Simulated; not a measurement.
Below: the Eliashberg function α²F against phonon energy of NiTe2 (P-3m1), space group P-3m1.

Level of theory: DFT PBEsol, scalar-relativistic, plane waves, PAW. Settings: cutoff 420 eV, 9×9×6 k-mesh, Methfessel-Paxton occupations, smearing width 0.2 eV, 12×12×8 scattering mesh, 3×3×2 q-mesh. This run has no spin polarisation, although Ni can carry a moment. The program's warnings: phonon interpolation lacks quadrupole term. The resistivity is not converged: the component that moves most changes by 32 % between the two finest meshes at 300 K.

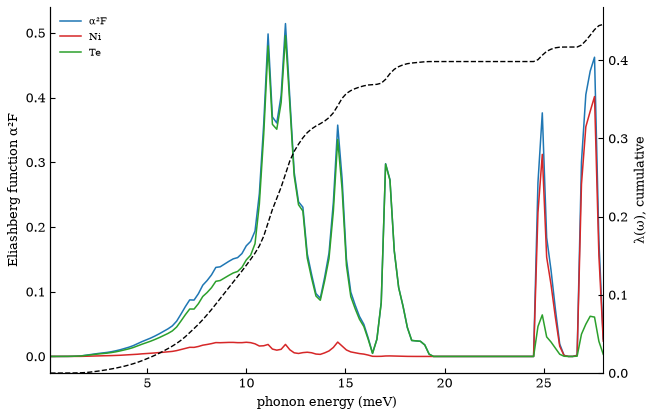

Eliashberg function α²F, plotted against phonon energy. The dashed line is the running λ.

Describe the result.

λ = 2∫α²F(ω)/ω dω weights soft modes most: the lower half of the spectrum holds 56 % of the area but 72 % of λ. The coupling constant from the curve is λ = 0.45; modes below 11.5 meV give half. The most distinct maxima of the Eliashberg function α²F (α²F) lie at 11.1, 12.0, 14.6, 24.9 and 27.6 meV, the highest at 12.0 meV.

Cost of the run (DFPT phonons and electron-phonon coupling, PBEsol, NiTe2, 3 atoms, k-mesh 9×9×6, cutoff 420 eV, q-mesh 3×3×2, dense mesh 12×12×8): 8 min of wall time on 8 threads of Arm Neoverse V1, shared host.

[Hosts, paths, dates, database ids (printed as entryN), source tags and the programs' standing remarks are cut or masked in the printed files.]
